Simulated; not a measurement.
# TePb (Fm-3m): modes against biaxial strain in the (001) plane, part 3 of 3

Aim: how do the optical modes of TePb (Fm-3m) shift and split under this strain?

DFT LDA, scalar-relativistic, plane waves, PAW; PAW set soft_1.

So far, mean high-frequency dielectric constant: step 5 (zone-centre response at rest) 32.8; step 7 (strain 2 %) 30.7.

In doubt: the program warns that the response may not be converged on this k-mesh (step 9), which bears on the force constants and all frequencies.

## Step 9: Zone-centre modes of the member: biaxial strain of -2 % in the (001) plane

The zone-centre modes follow for biaxial strain of -2 % in the (001) plane, with the response to a field.

The input, input.yaml:

```yaml
crystal:
  lattice:
    - [0.0, 3.126323408, 3.1940106248]
    - [3.126323408, 0.0, 3.1940106248]
    - [3.126323408, 3.126323408, 0.0]
  atoms:
    - { symbol: Te, position: [0.5, 0.5, 0.5] }
    - { symbol: Pb, position: [0.0, 0.0, 0.0] }
kpoints:
  mp_grid: { grid: [20, 20, 20] }
hamiltonian:
  xc: lda
  pseudopotentials: { kind: paw, paw: { folder: soft_1 }, xc_functional: pbe }
scf:
  occupations: { method: fixed }
output:
  eigenvalues: true
phonons:
  method: dfpt
  dielectric: true
  rigid_motions: translations
```

The run is started by

```sh
$ dft run input.yaml --threads 4 --pin off --max-ram 10240MiB --backend cpu --events-out ev --progress --plain --runs-dir out
```

Numbers of over 12 decimals in the logs are rounded to 6 here.

The program printed:

```text
[...]
Crystal: 2 atoms, lattice volume = 62.436 Å³
Basis set: ecut = 420 eV, 1243 PW (Γ), exchange–correlation on 60×60×60 points (8 copies of the dense FFT grid, shifted against one another)
Bands: 19, of which v1, the nominal top of the filled ones, is band 15 counted from 1 (14 counted from 0)
Symmetry: 16 space group operations
k-points: 2112 of 8000 (irreducible under 2 space group operations, time reversal used)
[...]
optical modes at Γ + LO–TO along q̂ = [1.0000, 0.0000, 0.0000]:
      ω (cm⁻¹)  modes    IR ((D/Å)²/amu)
[...]
optical modes at Γ + LO–TO along q̂ = [0.0000, 1.0000, 0.0000]:
      ω (cm⁻¹)  modes    IR ((D/Å)²/amu)
[...]
69.35      1            11.8658
        126.21      1            11.8658
  optical modes at Γ + LO–TO along q̂ = [0.0000, 0.0000, 1.0000]:
      ω (cm⁻¹)  modes    IR ((D/Å)²/amu)
         69.35      2            23.7315
        108.07      1             9.7775
[key lines of the parts left out:]
SCF converged after 8 iterations
Free energy (F): -18432.106996 eV
Fermi energy:    9.747754 eV
```

Elapsed: 24 min, on 4 threads of Arm Neoverse N1, shared host; peak memory 7.9 GiB.

This step gave:

```
sum-rule residual before enforcement                    : 4.73e-4 eV/Å²
miss of the charge sum rule                             : 0.01278 e
estimated error of the dielectric tensor                : 0.1483
estimated error of the Born charges                     : 0.03889 e
highest optical mode at the zone centre (no LO-TO term) : 69.35 cm⁻¹
lowest optical zone-centre mode                         : 43.94 cm⁻¹
mean high-frequency dielectric constant                 : 35.72
largest Born charge (third of the trace)                : -6.177 e
mean static dielectric constant                         : 149.6
top of the zone-centre spectrum with the field          : 126.2 cm⁻¹
```

Without the LO-TO term. Patterns of degenerate modes are one choice out of their space. The modes at Γ (shares of kinetic energy by element, %):

```csv
mode,frequency (cm⁻¹),symmetry,Te %,Pb %
1,0.0,acoustic,38,62
2,0.0,acoustic,38,62
3,0.0,acoustic,38,62
4,43.9,A2u,62,38
5,69.3,Eu,62,38
6,69.3,Eu,62,38
```

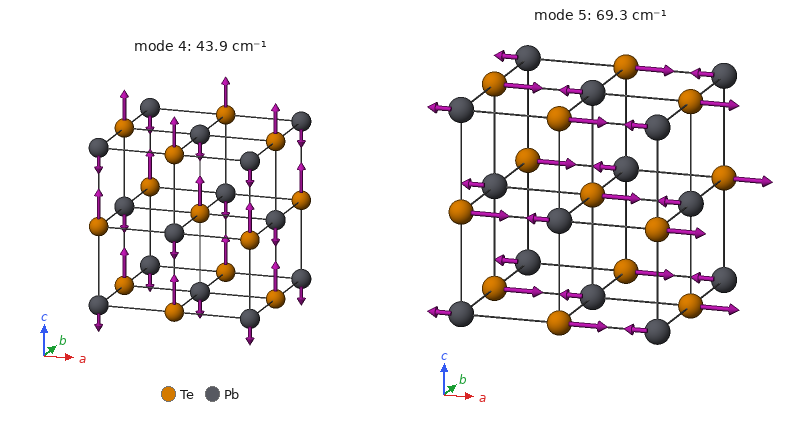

Displacement patterns of modes 4 and 5 at Γ; arrows are exaggerated. Some periodic images of atoms are drawn too.

Transverse modes. Infrared lines, with heights relative to the strongest:

| position (cm⁻¹) | label | relative intensity |
| --- | --- | --- |
| 44 | A2u | 41 |
| 69 | Eu | 100 |

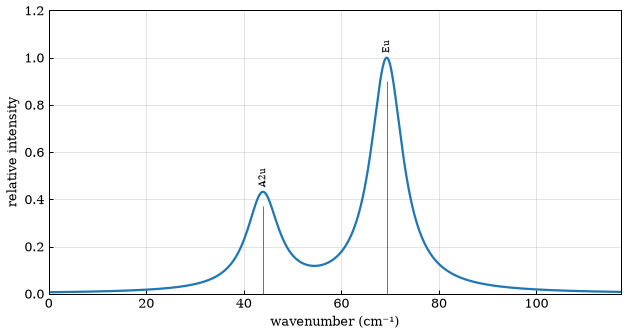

The infrared spectrum, broadened with Lorentzians of width 8 cm⁻¹; bars mark the lines.

Without the LO-TO term the lowest optical mode is real, 43.9 cm⁻¹, and the highest lies at 69.3 cm⁻¹.

The log warns of the k mesh: “the force constants stand on the 20×20×20 k-mesh, whose period is 11.92 times the interband length at k = (0.0000, 0.0000, -0.5000), direct gap 0.454 eV, under 14: take them and everything formed from them as unconverged”. So the frequencies of this run count as unconverged too.

## Step 10: All members side by side

The members are set side by side, also those not shown above.

Stress is positive in compression; energies are extrapolated to zero smearing, and E0 is that at rest; the axis is the normal of the plane; the edges not held and the atoms are relaxed in each cell. State of the crystal along the series:

| strain (%) | in-plane stress (GPa) | free strain along [001] (%) | E - E0 (meV/atom) | gap on mesh (eV) | ε∞ along the axis | ε∞ across the axis, mean | ε0 along the axis | ε0 across the axis, mean | largest Born charge in size, a third of the trace (e) | top mode with the field, highest of q along x, y and z (cm⁻¹) |
| --- | --- | --- | --- | --- | --- | --- | --- | --- | --- | --- |
| -2 | 3.243 | 0.1218 | 12.4 | 0.4542 | 34.27 | 36.45 | 207.2 | 120.8 | 6.177 | 126.2 |
| -1 | 1.513 | 0.06276 | 2.98 | 0.5243 | 33.4 | 34.48 | 195.1 | 143.2 | 6.114 | 120.1 |
| 0 | -4.92e-4 | 0 | 0 | 0.5759 | 32.78 | 32.78 | 189.2 | 189.2 | 6.059 | 114 |
| 1 | -1.321 | -0.06793 | 2.755 | 0.6115 | 32.32 | 31.31 | 186.8 | 321.5 | 6.012 | 116.2 |
| 2 | -2.467 | -0.1404 | 10.6 | 0.6333 | 31.98 | 30.03 | 187.3 | 2553 | 5.972 | 117.9 |

Without the LO-TO term; optical modes are counted from below at rest and tracked from member to member by their patterns, and modes that stay within 0.3 cm⁻¹ of each other stand once; labels, where given, are those at rest; the edges not held and the atoms are relaxed in each cell. Optical modes along the series:

```
strain (%)  optical mode 1 T1u, doublet (cm⁻¹)  optical mode 2 T1u, singlet (cm⁻¹)
        -2                               69.35                               43.94
        -1                               58.94                               46.05
         0                               47.46                               47.46
         1                               33.73                               48.32
         2                               11.09                               48.74
```

Value and slope at zero strain of a cubic (a lower polynomial where under five rows exist) through the rows within 2 % of rest. Slopes at rest:

| mode | frequency (cm⁻¹) | shift per percent of strain (cm⁻¹) | shift per GPa of compressive stress (cm⁻¹) |
| --- | --- | --- | --- |
| optical mode 2 T1u, singlet | 47.5 | 1.11 | -0.79 |

## Step 11: Outcome

- members: 5
- highest optical mode at the zone centre (no LO-TO term), at rest: 47.46 cm⁻¹
- biaxial modulus in the (001) plane: 141 GPa
- optical mode 2 T1u, singlet, shift per percent: 1.11 cm⁻¹

The stress changes by 1.41 GPa for each percent, a biaxial modulus of 141 GPa in the (001) plane. For each percent the free edge responds with -0.07 %. The strain lowers the symmetry: the level at 47.5 cm⁻¹ splits, into 69.3 and 43.9 cm⁻¹ at -2 %. Within 2 % of rest optical mode 2 T1u, singlet bends away from a straight line, so a single slope holds only near rest. 4 further members of the series met a limit of time or did not converge and are missing. With the field response the log warns that the k mesh is coarse for the force constants too, so the frequencies are to be taken as unconverged. These are harmonic frequencies at zero temperature: anharmonic shifts, linewidths and thermal expansion are left out. Spin-orbit coupling is left out, which can matter for the heavy elements here. The PAW files were made for PBE; the program adapts parts of them to the functional of the run, but their partial waves stay those of PBE, an approximation that was not tested in this session. Only the zone centre was solved, so an instability at another wavevector cannot show here.

[Logs are printed without paths, hosts, clocks, repeated set-up lines and the standing remarks that a program may print on its own settings, such as how far it seeks lower states.]

[Hosts, paths, dates, database ids (printed as entryN), source tags and the programs' standing remarks are cut or masked in the printed files.]
